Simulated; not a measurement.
# Geometry relaxation, with input and output: Si (part 1 of 2)

System: Si (P6₃/mmc, 4 atoms in the cell).
Method: DFT PBEsol, scalar-relativistic, plane waves, PAW, no spin polarisation.

The structure derives from a Materials Project entry. It belongs to a series of runs on one base structure; here: relaxed at 18 GPa. Figures and captions count atoms from 1; the log counts them from 0 in places.

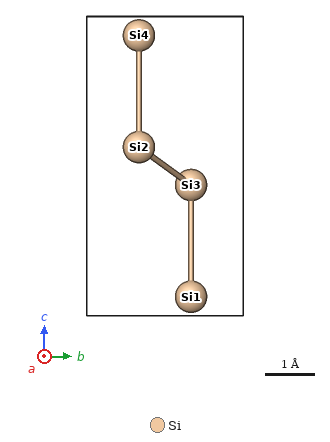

*The starting structure (ball-and-stick view of the cell of the calculation, along the a axis; atoms are numbered from 1 in the order of the input).*

Near neighbours in the crystal (not all of them lie inside the picture): Si has 4 Si at 2.30 to 2.31 Å.

## Input file
```yaml
crystal:
  lattice:
    - [3.7405139836, 0.0, 0.0]
    - [-1.8702569918, 3.239380133, 0.0]
    - [0.0, 0.0, 6.1959536675]
  atoms:
    - { symbol: Si, position: [0.3333333333, 0.6666666667, 0.0633065076] }
    - { symbol: Si, position: [0.6666666667, 0.3333333333, 0.5633065076] }
    - { symbol: Si, position: [0.3333333333, 0.6666666667, 0.4366934924] }
    - { symbol: Si, position: [0.6666666667, 0.3333333333, 0.9366934924] }
basis:
  ecutwfc: 420
kpoints:
  mp_grid: { grid: [12, 12, 6] }
hamiltonian:
  xc: pbesol
scf:
  occupations: { method: gaussian, width: 0.01 }
output:
  forces: true
  stress: true
  eigenvalues: true
relax:
  adjacent_minimum: "off"
  f_tol: 0.001
  max_steps: 60
  cell: { stress_tol: 0.02, p_target: 18.0 }
```

Launched with:
```bash
dft run input.yaml --threads 1 --pin off --max-ram 3072MiB --backend cpu --events-out ev --progress --plain --runs-dir out
```

## What the program printed
```
Engine: dft, aarch64-unknown-linux-gnu
Pseudopotentials: kind: paw
Pseudopotential: Si, paw, valence charge 4, recommended cutoff 420 eV (normal), Si.paw
Functional definition: PBEsol
  exchange = pbesol_x
  correlation = pbesol_c
Crystal: 4 atoms, lattice volume = 75.076 Å³
Basis set: ecut = 420 eV, 1473 PW (Γ), exchange–correlation on 54×54×90 points (8 copies of the dense FFT grid, shifted against one another)
Bands: 12, of which v1, the nominal top of the filled ones, is band 8 counted from 1 (7 counted from 0)
Symmetry: 24 space group operations
Space group: P63/mmc (ITA 194), of the structure as read, at distance tolerance 4.2e-5 Å
k-points: 76 of 864
Non-local potential: Si, projectors of the file, l = 0: 2, l = 1: 2, l = 2: 2
PAW form: soft (Blöchl's): semilocal exchange-correlation on the pseudo side does not see the compensation charge
PAW frozen core: Si, regenerated for the run's functional, and the local potential with it (the file was generated under x = pbe(κ = 0.804, μ = 0.2195149727645171), c = pbe(β = 0.06672455060314922))
PAW one-centre angular grid: Si, 110 points (default); XC on 64 Gauss nodes
Initial density: superposition of atomic densities (neutral atoms: chi_scale 0, normalization atom), corrected by the library's trained network
Initial wavefunctions: pseudopotential atomic-orbital guess
Functional: x = pbesol(κ = 0.804, μ = 0.12345679012345678), c = pbesol(β = 0.046)
SCF iter   1: F=—  HF=-2485.827690 eV  |F-HF|=—  |Δ(HF+E_count)|=         —  Δρ=2.21e-3  dr2=3.72e-3  ethr=1.77e-3  ⟨swp⟩=6.6  Hψ=6717  notcnv=0
preconditioner: auto → none  [insulator: Δε(μ)=0.132 eV  Ē_g=8.045 eV  σ=0.010 eV  W_gap=1.00  n_scr=10 (ndim 8)  ℏωp=17.1 eV  f_vac=0.000  D(μ)=0.00/eV (n_scr^D=0)  ε∞_Penn≈5.5]
SCF iter   2: F=—  HF=-2485.827646 eV  |F-HF|=—  |Δ(HF+E_count)|=   4.34e-5  Δρ=8.78e-4  dr2=4.36e-4  ethr=2.32e-5  ⟨swp⟩=2.3  Hψ=2399  notcnv=0
SCF iter   3: F=—  HF=-2485.827738 eV  |F-HF|=—  |Δ(HF+E_count)|=   9.21e-5  Δρ=1.61e-4  dr2=9.56e-6  ethr=2.72e-6  ⟨swp⟩=2.9  Hψ=1716  notcnv=0
SCF iter   4: F=—  HF=-2485.827760 eV  |F-HF|=—  |Δ(HF+E_count)|=   2.15e-5  Δρ=1.05e-5  dr2=5.68e-8  ethr=5.97e-8  ⟨swp⟩=2.7  Hψ=1556  notcnv=0
iter 5 did not close the SCF: its close was put off for the readings that it lacked (scf_convergence_deferred on its scf_iter line)
SCF iter   5: F=-2485.827760 eV  HF=-2485.827760 eV  |F-HF|=1.41e-9  |Δ(HF+E_count)|=   1.43e-8  Δρ=2.46e-6  dr2=2.32e-9  ethr=3.55e-10  ⟨swp⟩=2.4  Hψ=1488  notcnv=0
SCF iter   6: F=-2485.827760 eV  HF=-2485.827760 eV  |F-HF|=5.46e-12  |Δ(HF+E_count)|=   1.71e-9  Δρ=1.03e-7  dr2=9.91e-12  ethr=1.45e-11  ⟨swp⟩=1.3  Hψ=2840  notcnv=0
the search or the solves at the SCF's close seem to have found levels that the self-consistency loop had missed (the run counts 2). By its estimate they hold under 1e-12 electrons; where the run keeps them, the occupations were computed again with them
SCF 1 converged in 6 iterations: F = -2485.827760 eV  dr2 = 9.91e-12
  greatest PAW one-centre occupation: 0.642 electrons in one spin orbital (limit 2), on the Si atom at site 3 (counted from 0), in its partial waves of l = 0
relax step   1: F+E_penalty+E_count = -2485.82775992 eV  Δ(F+E_penalty+E_count) = +0.000e0 eV  max|allowed force component| = 5.904e-5 eV/Å  Δτ_max = 0.0000 Å  P = +7.000 GPa  Ω = 75.076 Å³  (6 SCF iters, dr2 threshold 1.00e-7 eV, accepted)
Crystal: 4 atoms, lattice volume = 69.510 Å³
Basis set: ecut = 420 eV, 1317 PW (Γ), exchange–correlation on 54×54×90 points (8 copies of the dense FFT grid, shifted against one another)
Initial density: handed on by an earlier stage of this run
Initial wavefunctions: those handed on with the density
iter 1 solved again at ethr=1.41e-4 eV; its pass at ethr=3.10e-3 eV (dr2=2.26e-2 eV) is discarded
SCF iter   1: F=—  HF=-2485.417342 eV  |F-HF|=—  |Δ(HF+E_count)|=         —  Δρ=4.97e-3  dr2=2.36e-2  ethr=1.41e-4  ⟨swp⟩=1.1  Hψ=7592  notcnv=0
preconditioner: auto → none  [insulator: Δε(μ)=0.180 eV  Ē_g=8.340 eV  σ=0.010 eV  W_gap=0.56  n_scr=10 (ndim 8)  ℏωp=17.8 eV  f_vac=0.000  D(μ)=0.63/eV (n_scr^D=2)  ε∞_Penn≈5.6]
SCF iter   2: F=—  HF=-2485.408655 eV  |F-HF|=—  |Δ(HF+E_count)|=   8.69e-3  Δρ=1.73e-3  dr2=2.51e-3  ethr=1.41e-4  ⟨swp⟩=3.0  Hψ=1725  notcnv=0
SCF iter   3: F=—  HF=-2485.407697 eV  |F-HF|=—  |Δ(HF+E_count)|=   9.58e-4  Δρ=2.20e-4  dr2=2.38e-5  ethr=1.57e-5  ⟨swp⟩=3.0  Hψ=1824  notcnv=0
SCF iter   4: F=—  HF=-2485.407699 eV  |F-HF|=—  |Δ(HF+E_count)|=   1.48e-6  Δρ=1.53e-5  dr2=1.36e-7  ethr=2.50e-9  ⟨swp⟩=4.5  Hψ=5421  notcnv=0
SCF iter   5: F=-2485.407699 eV  HF=-2485.407699 eV  |F-HF|=2.42e-9  |Δ(HF+E_count)|=   3.69e-8  Δρ=3.28e-6  dr2=4.89e-9  ethr=8.48e-10  ⟨swp⟩=2.6  Hψ=3446  notcnv=0
SCF 2 converged in 5 iterations: F = -2485.407699 eV  dr2 = 4.89e-9
  greatest PAW one-centre occupation: 0.651 electrons in one spin orbital (limit 2), on the Si atom at site 3 (counted from 0), in its partial waves of l = 0
relax step   2: F+E_penalty+E_count = -2485.40769886 eV  Δ(F+E_penalty+E_count) = +4.201e-1 eV  max|allowed force component| = 1.847e-3 eV/Å  Δτ_max = 0.0026 Å  P = +17.892 GPa  Ω = 69.510 Å³  energy of the carried Pulay correction = +1.198e-3 eV  (5 SCF iters, dr2 threshold 4.00e-7 eV, accepted)
Crystal: 4 atoms, lattice volume = 69.457 Å³
iter 1 solved again at ethr=3.12e-8 eV; its pass at ethr=3.10e-3 eV (dr2=5.00e-6 eV) is discarded
SCF iter   1: F=—  HF=-2485.401850 eV  |F-HF|=—  |Δ(HF+E_count)|=         —  Δρ=7.92e-5  dr2=6.14e-6  ethr=3.12e-8  ⟨swp⟩=2.3  Hψ=6769  notcnv=0
preconditioner: auto → none  [insulator: Δε(μ)=0.061 eV  Ē_g=8.319 eV  σ=0.010 eV  W_gap=0.67  n_scr=10 (ndim 8)  ℏωp=17.8 eV  f_vac=0.000  D(μ)=0.36/eV (n_scr^D=0)  ε∞_Penn≈5.6]
SCF iter   2: F=—  HF=-2485.401849 eV  |F-HF|=—  |Δ(HF+E_count)|=   6.64e-7  Δρ=2.69e-5  dr2=5.06e-7  ethr=3.12e-8  ⟨swp⟩=2.6  Hψ=1505  notcnv=0
SCF iter   3: F=-2485.401849 eV  HF=-2485.401849 eV  |F-HF|=1.91e-9  |Δ(HF+E_count)|=   1.19e-7  Δρ=5.64e-6  dr2=1.25e-8  ethr=2.90e-10  ⟨swp⟩=5.7  Hψ=4347  notcnv=0
SCF 3 converged in 3 iterations: F = -2485.401849 eV  dr2 = 1.25e-8
  greatest PAW one-centre occupation: 0.651 electrons in one spin orbital (limit 2), on the Si atom at site 2 (counted from 0), in its partial waves of l = 0
relax step   3: F+E_penalty+E_count = -2485.40184879 eV  Δ(F+E_penalty+E_count) = +5.850e-3 eV  max|allowed force component| = 6.198e-4 eV/Å  Δτ_max = 0.0005 Å  P = +18.010 GPa  Ω = 69.457 Å³  energy of the carried Pulay correction = +1.210e-3 eV  (3 SCF iters, dr2 threshold 4.64e-8 eV, accepted)
Basis set: ecut = 420 eV, 1317 PW (Γ), exchange–correlation on 50×50×90 points (8 copies of the dense FFT grid, shifted against one another)
Initial wavefunctions: pseudopotential atomic-orbital guess (no wavefunctions were taken with the density)
iter 1 solved again at ethr=4.57e-8 eV; its pass at ethr=3.10e-3 eV (dr2=7.31e-6 eV) is discarded
SCF iter   1: F=—  HF=-2485.401159 eV  |F-HF|=—  |Δ(HF+E_count)|=         —  Δρ=4.60e-5  dr2=1.27e-7  ethr=4.57e-8  ⟨swp⟩=3.0  Hψ=9586  notcnv=0
preconditioner: auto → none  [insulator: Δε(μ)=0.062 eV  Ē_g=8.319 eV  σ=0.010 eV  W_gap=0.67  n_scr=10 (ndim 8)  ℏωp=17.8 eV  f_vac=0.000  D(μ)=0.36/eV (n_scr^D=0)  ε∞_Penn≈5.6]
SCF iter   2: F=—  HF=-2485.401125 eV  |F-HF|=—  |Δ(HF+E_count)|=   3.48e-5  Δρ=2.31e-5  dr2=3.17e-8  ethr=7.95e-10  ⟨swp⟩=2.3  Hψ=1532  notcnv=0
SCF iter   3: F=—  HF=-2485.401125 eV  |F-HF|=—  |Δ(HF+E_count)|=   2.54e-7  Δρ=4.84e-7  dr2=7.77e-11  ethr=1.98e-10  ⟨swp⟩=2.8  Hψ=1629  notcnv=0
SCF iter   4: F=-2485.401125 eV  HF=-2485.401125 eV  |F-HF|=1.82e-12  |Δ(HF+E_count)|=  2.36e-11  Δρ=1.56e-7  dr2=4.83e-12  ethr=1.00e-12  ⟨swp⟩=5.7  Hψ=3749  notcnv=0
SCF 4 converged in 4 iterations: F = -2485.401125 eV  dr2 = 4.83e-12
relax step   4: F+E_penalty+E_count = -2485.40112489 eV  Δ(F+E_penalty+E_count) = +7.239e-4 eV  max|allowed force component| = 6.182e-4 eV/Å  Δτ_max = 0.0000 Å  P = +17.984 GPa  Ω = 69.457 Å³  stress off target by 3.29e-2 GPa  SCF on the basis re-selected at this cell (its energy is not comparable with the rows above)  (4 SCF iters)
basis re-selected at this cell: Δ(F+E_penalty+E_count) = +7.239e-4 eV, ΔP = -0.026 GPa vs the last step (what re-selecting the basis moved, of the pressure what is left beyond the Pulay correction that the steps carried, after the strain that the cell walked since its last selection, with what the two solves' SCF thresholds leave and, on support functions, any second-order correction that the steps lacked; it is no measure of the basis error at this ecutwfc). The dense FFT grid was sized anew with the basis: this SCF ran on 25×25×45 points, the steps before it on 27×27×45, so part of this shift can come from that change (see relax.cell in the input reference). This SCF's stress stands 3.29e-2 GPa from its target on what of the cell is left free (relax.cell.stress_tol is 2.00e-2 GPa) and its largest allowed force component is 6.18e-4 eV/Å (relax.f_tol is 1.00e-3 eV/Å): not within both, so this SCF does not close the relaxation
Crystal: 4 atoms, lattice volume = 69.450 Å³
iter 1 solved again at ethr=9.17e-10 eV; its pass at ethr=3.10e-3 eV (dr2=1.47e-7 eV) is discarded
SCF iter   1: F=—  HF=-2485.400361 eV  |F-HF|=—  |Δ(HF+E_count)|=         —  Δρ=1.34e-5  dr2=1.70e-7  ethr=9.17e-10  ⟨swp⟩=2.4  Hψ=6731  notcnv=0
SCF iter   2: F=—  HF=-2485.400326 eV  |F-HF|=—  |Δ(HF+E_count)|=   3.56e-5  Δρ=4.30e-6  dr2=1.35e-8  ethr=9.17e-10  ⟨swp⟩=2.5  Hψ=1481  notcnv=0
SCF iter   3: F=-2485.400326 eV  HF=-2485.400326 eV  |F-HF|=3.91e-11  |Δ(HF+E_count)|=   3.84e-9  Δρ=8.23e-7  dr2=2.60e-10  ethr=1.69e-11  ⟨swp⟩=4.5  Hψ=3106  notcnv=0
SCF 5 converged in 3 iterations: F = -2485.400326 eV  dr2 = 2.60e-10
relax step   5: F+E_penalty+E_count = -2485.40032557 eV  Δ(F+E_penalty+E_count) = +7.993e-4 eV  max|allowed force component| = 1.841e-5 eV/Å  Δτ_max = 0.0001 Å  P = +18.002 GPa  Ω = 69.450 Å³  energy of the carried Pulay correction = +1.596e-6 eV  (3 SCF iters, dr2 threshold 2.71e-9 eV, accepted)
iter 1 solved again at ethr=4.58e-8 eV; its pass at ethr=3.10e-3 eV (dr2=7.33e-6 eV) is discarded
SCF iter   1: F=—  HF=-2485.400360 eV  |F-HF|=—  |Δ(HF+E_count)|=         —  Δρ=1.13e-6  dr2=4.04e-10  ethr=4.58e-8  ⟨swp⟩=3.0  Hψ=9583  notcnv=0
eigensolver tolerance schedule: the retry pair's looser diagonalisation over-reported the residual by 18133.78 of it (diagonalisation noise at 0.37 of the residual, at the tolerance the schedule requests for it); recorded, not acted on — ethr = c·dr2/N_el stays at c = 1.0e-1
SCF iter   2: F=—  HF=-2485.400325 eV  |F-HF|=—  |Δ(HF+E_count)|=   3.54e-5  Δρ=4.42e-7  dr2=8.41e-11  ethr=2.53e-12  ⟨swp⟩=3.1  Hψ=2106  notcnv=0
SCF iter   3: F=—  HF=-2485.400325 eV  |F-HF|=—  |Δ(HF+E_count)|=  8.19e-12  Δρ=1.86e-7  dr2=1.18e-11  ethr=1.00e-12  ⟨swp⟩=1.0  Hψ=912  notcnv=0
SCF iter   4: F=-2485.400325 eV  HF=-2485.400325 eV  |F-HF|=1.36e-12  |Δ(HF+E_count)|=  3.64e-12  Δρ=2.13e-8  dr2=2.23e-13  ethr=1.00e-12  ⟨swp⟩=5.0  Hψ=3626  notcnv=0
SCF 6 converged in 4 iterations: F = -2485.400325 eV  dr2 = 2.23e-13
relax step   6: F+E_penalty+E_count = -2485.40032497 eV  Δ(F+E_penalty+E_count) = +5.987e-7 eV  max|allowed force component| = 1.830e-5 eV/Å  Δτ_max = 0.0000 Å  P = +18.002 GPa  Ω = 69.450 Å³  stress off target by 3.71e-3 GPa  SCF on the basis re-selected at this cell (its energy is not comparable with the rows above)  (4 SCF iters)
```

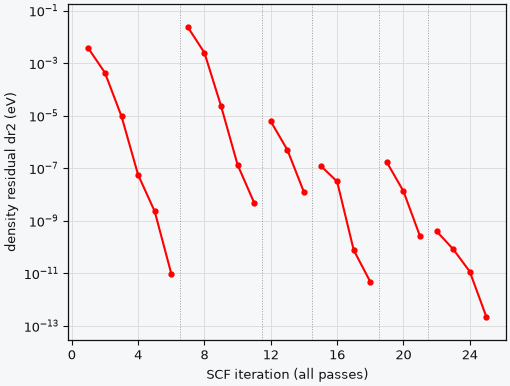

*Convergence of the self-consistent field: density residual dr2 against the SCF iteration. The dotted lines part the SCF passes of the relaxation: geometry steps, rejected trials and re-solves on a re-selected basis.*

The 6 passes take 3 to 6 iterations each, 25 in all.

Time and hardware: the PBEsol cell relaxation behind this (4 atoms in its input) took 24 s of wall time on one thread of Arm Neoverse V1, with a peak memory of 0.38 GiB. The host was shared with other jobs. The program was a development build.
